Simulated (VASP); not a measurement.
# Ba2H3NO6: molecular dynamics, part 2 of 3

Aim: follow Ba2H3NO6 in time and read averages from the run. The start is a cell from a database of measured crystal structures.

VASP 6.6.1; PBE with D3(BJ); plane waves and PAW (Ba_sv, O, N, H).

So far. Step 2 (Relax the host): The run ended after 35 ionic steps, 3.049 eV below its first step, once forces and stress met EDIFFG = -0.03.

### 3. Molecular dynamics

System of this step: Ba2H3NO6. It takes space group P-62m (No. 189, hexagonal). The conventional cell has a = 6.986 Å, b = 6.986 Å, c = 3.816 Å, α = 90.00°, β = 90.00°, γ = 120.00°. Nearest to Ba lie 9 O at 2.80 to 3.00 Å and 6 H at 3.08 Å. O has 1 H at 0.98 Å and 4 Ba at 2.80 Å nearest. Nearest to O lie 1 N at 1.27 Å and 4 H at 2.67 Å and 2 Ba at 3.00 Å. Nearest to N lie 3 O at 1.27 Å. Nearest to H lie 5 O at 0.98 to 2.67 Å and 2 N at 2.87 Å and 4 Ba at 3.08 Å. Farther neighbours and most contacts between anions are not listed.

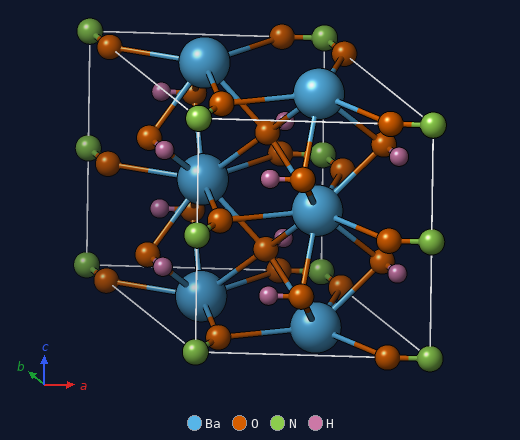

The cell of this step (barium blue, oxygen orange, nitrogen green, hydrogen pink). Some periodic images of atoms are drawn too.

Few k-points, a looser threshold and, at fixed cell, a modest cutoff make many steps affordable, at some cost in the accuracy of forces and more in that of pressure. The electronic smearing is set to the highest ionic temperature of the stage, and to no less than 300 K.

Contents of INCAR:

```
SYSTEM = Ba2H3NO6
PREC = Normal
ENCUT = 340
EDIFF = 1E-04
NELM = 120
ISMEAR = -1
SIGMA = 0.0259
LREAL = Auto
ALGO = VeryFast
GGA = PE
IVDW = 12
NBANDS = 88
LWAVE = .FALSE.
LCHARG = .FALSE.
NCORE = 4
LASPH = .TRUE.
IBRION = 0
NSW = 350
POTIM = 0.5
TEBEG = 300
TEEND = 300
ISYM = 0
ISIF = 2
NELMIN = 4
MAXMIX = 40
NBLOCK = 1
RANDOM_SEED = 940076 0 0
NWRITE = 1
MDALGO = 2
SMASS = 1
```

Contents of POSCAR:

```
Ba2H3NO6
1.0
    6.9861299790      0.0000000000      0.0000000000
   -3.4930649895      6.0501660359      0.0000000000
    0.0000000000      0.0000000000      7.6317529684
Ba O N H
4 12 2 6
Direct
    0.6666666667      0.3333333333      0.0000000000
    0.6666666667      0.3333333333      0.5000000000
    0.3333333333      0.6666666667      0.0000000000
    0.3333333333      0.6666666667      0.5000000000
    0.0000000000      0.4473519017      0.2500000000
    0.0000000000      0.4473519017      0.7500000000
    0.5526480983      0.5526480983      0.2500000000
    0.5526480983      0.5526480983      0.7500000000
    0.4473519017      0.0000000000      0.2500000000
    0.4473519017      0.0000000000      0.7500000000
    0.8184880612      0.0000000000      0.0000000000
    0.8184880612      0.0000000000      0.5000000000
    0.0000000000      0.8184880612      0.0000000000
    0.0000000000      0.8184880612      0.5000000000
    0.1815119388      0.1815119388      0.0000000000
    0.1815119388      0.1815119388      0.5000000000
    0.0000000000      0.0000000000      0.0000000000
    0.0000000000      0.0000000000      0.5000000000
    0.0000000000      0.3076924468      0.2500000000
    0.0000000000      0.3076924468      0.7500000000
    0.6923075532      0.6923075532      0.2500000000
    0.6923075532      0.6923075532      0.7500000000
    0.3076924468      0.0000000000      0.2500000000
    0.3076924468      0.0000000000      0.7500000000
```

Contents of KPOINTS:

```
Automatic mesh
0
Gamma
1 1 1
0 0 0
```

PAW data sets: Ba_sv, O, N and H (PBE family, release 64).

Command:

```sh
mpirun -np 4 vasp_gam
```

Log:

```text
[banner, memory and clock lines left out]
running    4 mpi-ranks, on    1 nodes
 distrk:  each k-point on    4 cores,    1 groups
 distr:  one band on    4 cores,    1 groups

 POSCAR found type information on POSCAR BaO N H
 POSCAR found :  4 types and      24 ions
 LDA part: xc-table for (Slater+PW92), standard interpolation
 POSCAR, INCAR and KPOINTS ok, starting setup
 FFT: planning ... GRIDC
 FFT: planning ... GRID_SOFT
 FFT: planning ... GRID
 WAVECAR not read
 prediction of wavefunctions initialized - no I/O
 entering main loop
       N       E                     dE             d eps       ncg     rms          rms(c)
RMM:   1     0.201346935366E+04    0.20135E+04   -0.41905E+04    88   0.866E+02
RMM:   2     0.587158178779E+03   -0.14263E+04   -0.14859E+04    88   0.271E+02
RMM:   3     0.165984164240E+03   -0.42117E+03   -0.52753E+03    88   0.178E+02
RMM:   4    -0.428043199026E+02   -0.20879E+03   -0.18638E+03    88   0.116E+02
RMM:   5    -0.117451123393E+03   -0.74647E+02   -0.62356E+02    88   0.648E+01
RMM:   6    -0.143110517715E+03   -0.25659E+02   -0.21730E+02    88   0.378E+01
RMM:   7    -0.152526213537E+03   -0.94157E+01   -0.82026E+01    88   0.214E+01
RMM:   8    -0.156143554792E+03   -0.36173E+01   -0.33326E+01    88   0.132E+01
RMM:   9    -0.158686232951E+03   -0.25427E+01   -0.24816E+01   207   0.800E+00
RMM:  10    -0.159047169909E+03   -0.36094E+00   -0.35510E+00   256   0.305E+00
RMM:  11    -0.159077539271E+03   -0.30369E-01   -0.33448E-01   272   0.984E-01
RMM:  12    -0.159083083522E+03   -0.55443E-02   -0.56084E-02   272   0.392E-01    0.263E+01
RMM:  13    -0.142318180289E+03    0.16765E+02   -0.71098E+01   287   0.198E+01    0.124E+01
RMM:  14    -0.141478436729E+03    0.83974E+00   -0.15366E+00   193   0.362E+00    0.708E+00
RMM:  15    -0.141106373511E+03    0.37206E+00   -0.99119E-01   193   0.344E+00    0.850E-01
RMM:  16    -0.141104982987E+03    0.13905E-02   -0.17233E-01   182   0.993E-01    0.451E-01
RMM:  17    -0.141108237880E+03   -0.32549E-02   -0.49724E-02   194   0.522E-01    0.180E-01
RMM:  18    -0.141109332002E+03   -0.10941E-02   -0.18411E-02   191   0.277E-01    0.762E-02
RMM:  19    -0.141109849228E+03   -0.51723E-03   -0.47042E-03   187   0.119E-01    0.380E-02
RMM:  20    -0.141110035242E+03   -0.18601E-03   -0.17759E-03   139   0.571E-02    0.201E-02
RMM:  21    -0.141110091181E+03   -0.55939E-04   -0.61769E-04   121   0.308E-02
      1 T=   300. E= -.14289669E+03 F= -.14378745E+03 E0= -.14378745E+03  EK= 0.89076E+00 SP= 0.00E+00 SK= 0.00E+00
 bond charge predicted
       N       E                     dE             d eps       ncg     rms          rms(c)
RMM:   1    -0.141094266189E+03    0.15769E-01   -0.11009E+00   176   0.355E+00    0.260E-01
RMM:   2    -0.141097906936E+03   -0.36407E-02   -0.48737E-02   173   0.849E-01    0.154E-01
RMM:   3    -0.141098576186E+03   -0.66925E-03   -0.70763E-03   184   0.250E-01    0.906E-02
RMM:   4    -0.141098619812E+03   -0.43626E-04   -0.13005E-03   170   0.101E-01    0.371E-02
RMM:   5    -0.141098654721E+03   -0.34909E-04   -0.41762E-04   143   0.469E-02
      2 T=   296. E= -.14289550E+03 F= -.14377611E+03 E0= -.14377611E+03  EK= 0.88061E+00 SP= -.20E-06 SK= 0.50E-09
[... from here on, the cycles between the ionic steps are left out ...]
      6 T=   268. E= -.14289438E+03 F= -.14369129E+03 E0= -.14369129E+03  EK= 0.79697E+00 SP= -.60E-04 SK= 0.50E-05
     11 T=   256. E= -.14289546E+03 F= -.14365713E+03 E0= -.14365713E+03  EK= 0.76210E+00 SP= -.48E-03 SK= 0.56E-04
     16 T=   232. E= -.14289457E+03 F= -.14358239E+03 E0= -.14358239E+03  EK= 0.68907E+00 SP= -.15E-02 SK= 0.27E-03
     21 T=   231. E= -.14289525E+03 F= -.14357915E+03 E0= -.14357915E+03  EK= 0.68663E+00 SP= -.34E-02 SK= 0.67E-03
     26 T=   218. E= -.14289520E+03 F= -.14353894E+03 E0= -.14353894E+03  EK= 0.64852E+00 SP= -.62E-02 SK= 0.14E-02
     31 T=   197. E= -.14289497E+03 F= -.14347256E+03 E0= -.14347256E+03  EK= 0.58512E+00 SP= -.10E-01 SK= 0.25E-02
     36 T=   190. E= -.14289578E+03 F= -.14345077E+03 E0= -.14345077E+03  EK= 0.56578E+00 SP= -.15E-01 SK= 0.45E-02
     41 T=   172. E= -.14289469E+03 F= -.14339262E+03 E0= -.14339262E+03  EK= 0.51279E+00 SP= -.22E-01 SK= 0.71E-02
     46 T=   190. E= -.14289609E+03 F= -.14344087E+03 E0= -.14344087E+03  EK= 0.56458E+00 SP= -.30E-01 SK= 0.10E-01
     51 T=   179. E= -.14289482E+03 F= -.14340007E+03 E0= -.14340007E+03  EK= 0.53108E+00 SP= -.40E-01 SK= 0.14E-01
     56 T=   188. E= -.14289619E+03 F= -.14342086E+03 E0= -.14342086E+03  EK= 0.55754E+00 SP= -.51E-01 SK= 0.18E-01
     61 T=   161. E= -.14289515E+03 F= -.14333361E+03 E0= -.14333361E+03  EK= 0.47866E+00 SP= -.64E-01 SK= 0.24E-01
     66 T=   152. E= -.14289602E+03 F= -.14330126E+03 E0= -.14330126E+03  EK= 0.45331E+00 SP= -.79E-01 SK= 0.31E-01
     71 T=   137. E= -.14289577E+03 F= -.14324859E+03 E0= -.14324859E+03  EK= 0.40854E+00 SP= -.95E-01 SK= 0.40E-01
     76 T=   127. E= -.14289557E+03 F= -.14320890E+03 E0= -.14320890E+03  EK= 0.37762E+00 SP= -.11E+00 SK= 0.50E-01
     81 T=   132. E= -.14289613E+03 F= -.14321442E+03 E0= -.14321442E+03  EK= 0.39122E+00 SP= -.13E+00 SK= 0.62E-01
     86 T=   130. E= -.14289527E+03 F= -.14319872E+03 E0= -.14319872E+03  EK= 0.38675E+00 SP= -.16E+00 SK= 0.75E-01
     91 T=   163. E= -.14289671E+03 F= -.14328619E+03 E0= -.14328619E+03  EK= 0.48499E+00 SP= -.18E+00 SK= 0.88E-01
     96 T=   166. E= -.14289550E+03 F= -.14327951E+03 E0= -.14327951E+03  EK= 0.49453E+00 SP= -.21E+00 SK= 0.10E+00
    101 T=   191. E= -.14289693E+03 F= -.14333745E+03 E0= -.14333745E+03  EK= 0.56845E+00 SP= -.24E+00 SK= 0.11E+00
    106 T=   182. E= -.14289576E+03 F= -.14329145E+03 E0= -.14329145E+03  EK= 0.54222E+00 SP= -.27E+00 SK= 0.12E+00
    111 T=   196. E= -.14289653E+03 F= -.14331134E+03 E0= -.14331134E+03  EK= 0.58192E+00 SP= -.30E+00 SK= 0.13E+00
    116 T=   204. E= -.14289613E+03 F= -.14331385E+03 E0= -.14331385E+03  EK= 0.60631E+00 SP= -.33E+00 SK= 0.15E+00
    121 T=   223. E= -.14289644E+03 F= -.14334553E+03 E0= -.14334553E+03  EK= 0.66294E+00 SP= -.37E+00 SK= 0.16E+00
    126 T=   241. E= -.14289718E+03 F= -.14337320E+03 E0= -.14337320E+03  EK= 0.71679E+00 SP= -.40E+00 SK= 0.16E+00
    131 T=   228. E= -.14289634E+03 F= -.14330385E+03 E0= -.14330385E+03  EK= 0.67729E+00 SP= -.44E+00 SK= 0.17E+00
    136 T=   231. E= -.14289746E+03 F= -.14328685E+03 E0= -.14328685E+03  EK= 0.68723E+00 SP= -.48E+00 SK= 0.18E+00
    141 T=   216. E= -.14289602E+03 F= -.14321268E+03 E0= -.14321268E+03  EK= 0.64294E+00 SP= -.52E+00 SK= 0.19E+00
    146 T=   252. E= -.14289774E+03 F= -.14328884E+03 E0= -.14328884E+03  EK= 0.74799E+00 SP= -.56E+00 SK= 0.20E+00
    151 T=   258. E= -.14289679E+03 F= -.14327390E+03 E0= -.14327390E+03  EK= 0.76765E+00 SP= -.60E+00 SK= 0.20E+00
    156 T=   273. E= -.14289820E+03 F= -.14328363E+03 E0= -.14328363E+03  EK= 0.81258E+00 SP= -.64E+00 SK= 0.21E+00
    161 T=   252. E= -.14289748E+03 F= -.14318348E+03 E0= -.14318348E+03  EK= 0.74805E+00 SP= -.68E+00 SK= 0.21E+00
    166 T=   232. E= -.14289755E+03 F= -.14309229E+03 E0= -.14309229E+03  EK= 0.69108E+00 SP= -.72E+00 SK= 0.22E+00
    171 T=   223. E= -.14289789E+03 F= -.14303330E+03 E0= -.14303330E+03  EK= 0.66279E+00 SP= -.76E+00 SK= 0.23E+00
    176 T=   206. E= -.14289722E+03 F= -.14295107E+03 E0= -.14295107E+03  EK= 0.61317E+00 SP= -.80E+00 SK= 0.24E+00
    181 T=   219. E= -.14289887E+03 F= -.14295921E+03 E0= -.14295921E+03  EK= 0.65046E+00 SP= -.85E+00 SK= 0.26E+00
    186 T=   194. E= -.14289726E+03 F= -.14285355E+03 E0= -.14285355E+03  EK= 0.57822E+00 SP= -.89E+00 SK= 0.27E+00
    191 T=   212. E= -.14289929E+03 F= -.14287650E+03 E0= -.14287650E+03  EK= 0.63077E+00 SP= -.94E+00 SK= 0.29E+00
    196 T=   188. E= -.14289739E+03 F= -.14277006E+03 E0= -.14277006E+03  EK= 0.55791E+00 SP= -.99E+00 SK= 0.30E+00
    201 T=   205. E= -.14289930E+03 F= -.14279074E+03 E0= -.14279074E+03  EK= 0.61012E+00 SP= -.10E+01 SK= 0.32E+00
    206 T=   188. E= -.14289803E+03 F= -.14270742E+03 E0= -.14270742E+03  EK= 0.56021E+00 SP= -.11E+01 SK= 0.34E+00
    211 T=   203. E= -.14289923E+03 F= -.14271721E+03 E0= -.14271721E+03  EK= 0.60430E+00 SP= -.11E+01 SK= 0.35E+00
    216 T=   221. E= -.14289940E+03 F= -.14273325E+03 E0= -.14273325E+03  EK= 0.65596E+00 SP= -.12E+01 SK= 0.37E+00
    221 T=   224. E= -.14289879E+03 F= -.14270156E+03 E0= -.14270156E+03  EK= 0.66735E+00 SP= -.12E+01 SK= 0.38E+00
    226 T=   242. E= -.14290006E+03 F= -.14271439E+03 E0= -.14271439E+03  EK= 0.72064E+00 SP= -.13E+01 SK= 0.40E+00
    231 T=   222. E= -.14289811E+03 F= -.14260614E+03 E0= -.14260614E+03  EK= 0.65926E+00 SP= -.14E+01 SK= 0.41E+00
    236 T=   269. E= -.14290084E+03 F= -.14270240E+03 E0= -.14270240E+03  EK= 0.79852E+00 SP= -.14E+01 SK= 0.42E+00
    241 T=   280. E= -.14289822E+03 F= -.14268171E+03 E0= -.14268171E+03  EK= 0.83277E+00 SP= -.15E+01 SK= 0.42E+00
    246 T=   377. E= -.14290134E+03 F= -.14290950E+03 E0= -.14290950E+03  EK= 0.11209E+01 SP= -.15E+01 SK= 0.42E+00
    251 T=   413. E= -.14289899E+03 F= -.14294039E+03 E0= -.14294039E+03  EK= 0.12282E+01 SP= -.16E+01 SK= 0.40E+00
    256 T=   473. E= -.14290137E+03 F= -.14303518E+03 E0= -.14303518E+03  EK= 0.14049E+01 SP= -.16E+01 SK= 0.37E+00
    261 T=   456. E= -.14290008E+03 F= -.14290336E+03 E0= -.14290336E+03  EK= 0.13551E+01 SP= -.17E+01 SK= 0.34E+00
    266 T=   446. E= -.14290079E+03 F= -.14279692E+03 E0= -.14279692E+03  EK= 0.13268E+01 SP= -.17E+01 SK= 0.32E+00
    271 T=   470. E= -.14290140E+03 F= -.14279698E+03 E0= -.14279698E+03  EK= 0.13981E+01 SP= -.18E+01 SK= 0.29E+00
    276 T=   496. E= -.14290019E+03 F= -.14279554E+03 E0= -.14279554E+03  EK= 0.14754E+01 SP= -.18E+01 SK= 0.26E+00
    281 T=   556. E= -.14290242E+03 F= -.14290008E+03 E0= -.14290008E+03  EK= 0.16540E+01 SP= -.19E+01 SK= 0.23E+00
    286 T=   540. E= -.14290012E+03 F= -.14277134E+03 E0= -.14277134E+03  EK= 0.16040E+01 SP= -.19E+01 SK= 0.20E+00
    291 T=   567. E= -.14290381E+03 F= -.14278798E+03 E0= -.14278798E+03  EK= 0.16862E+01 SP= -.20E+01 SK= 0.16E+00
    296 T=   503. E= -.14290025E+03 F= -.14253263E+03 E0= -.14253263E+03  EK= 0.14956E+01 SP= -.20E+01 SK= 0.14E+00
    301 T=   527. E= -.14290381E+03 F= -.14255439E+03 E0= -.14255439E+03  EK= 0.15682E+01 SP= -.20E+01 SK= 0.11E+00
    306 T=   480. E= -.14290070E+03 F= -.14236207E+03 E0= -.14236207E+03  EK= 0.14266E+01 SP= -.21E+01 SK= 0.96E-01
    311 T=   490. E= -.14290350E+03 F= -.14235268E+03 E0= -.14235268E+03  EK= 0.14579E+01 SP= -.21E+01 SK= 0.78E-01
    316 T=   440. E= -.14290214E+03 F= -.14216562E+03 E0= -.14216562E+03  EK= 0.13082E+01 SP= -.21E+01 SK= 0.66E-01
    321 T=   405. E= -.14290335E+03 F= -.14202951E+03 E0= -.14202951E+03  EK= 0.12027E+01 SP= -.21E+01 SK= 0.56E-01
    326 T=   364. E= -.14290355E+03 F= -.14188546E+03 E0= -.14188546E+03  EK= 0.10836E+01 SP= -.22E+01 SK= 0.51E-01
    331 T=   323. E= -.14290191E+03 F= -.14173656E+03 E0= -.14173656E+03  EK= 0.95973E+00 SP= -.22E+01 SK= 0.48E-01
    336 T=   352. E= -.14290392E+03 F= -.14180568E+03 E0= -.14180568E+03  EK= 0.10476E+01 SP= -.22E+01 SK= 0.46E-01
    341 T=   367. E= -.14290233E+03 F= -.14182342E+03 E0= -.14182342E+03  EK= 0.10897E+01 SP= -.22E+01 SK= 0.42E-01
    346 T=   440. E= -.14290564E+03 F= -.14202104E+03 E0= -.14202104E+03  EK= 0.13074E+01 SP= -.22E+01 SK= 0.36E-01
    349 T=   433. E= -.14290364E+03 F= -.14198344E+03 E0= -.14198344E+03  EK= 0.12862E+01 SP= -.22E+01 SK= 0.31E-01
Information: wavefunction orthogonal band   77  0.8962
Information: wavefunction orthogonal band   79  0.8770
Information: wavefunction orthogonal band   85  0.8736
Information: wavefunction orthogonal band   86  0.8982
 bond charge predicted
 prediction of wavefunctions
       N       E                     dE             d eps       ncg     rms          rms(c)
RMM:   1    -0.139275505844E+03    0.27356E-01   -0.27668E-02   193   0.314E-01    0.295E-02
RMM:   2    -0.139275949650E+03   -0.44381E-03   -0.46428E-03   209   0.150E-01    0.131E-02
RMM:   3    -0.139276011714E+03   -0.62064E-04   -0.88231E-04   167   0.541E-02    0.104E-02
RMM:   4    -0.139276012045E+03   -0.33145E-06   -0.10034E-04   111   0.227E-02
    350 T=   425. E= -.14290281E+03 F= -.14195663E+03 E0= -.14195663E+03  EK= 0.12646E+01 SP= -.22E+01 SK= 0.30E-01
Information: wavefunction orthogonal band   79  0.8909
Information: wavefunction orthogonal band   80  0.8987
Information: wavefunction orthogonal band   81  0.8893
 bond charge predicted
 prediction of wavefunctions
 wavefunctions rotated
```

The job ended after 6.9 min (4 MPI ranks of Intel Xeon 6975P-C (Granite Rapids), shared host; peak memory 0.66 GiB; 26 min of CPU time).

(Part 2 of 3 ends here.)

[Lines on the potential files, build, host, timing and source positions are cut from VASP's logs without a mark.]

[Logs are printed without paths, hosts, clocks, repeated set-up lines and the standing remarks that a program may print on its own settings, such as how far it seeks lower states.]

[Hosts, paths, dates, database ids (printed as entryN), source tags and the programs' standing remarks are cut or masked in the printed files.]

[Runs that stopped without an error message from VASP are left out.]
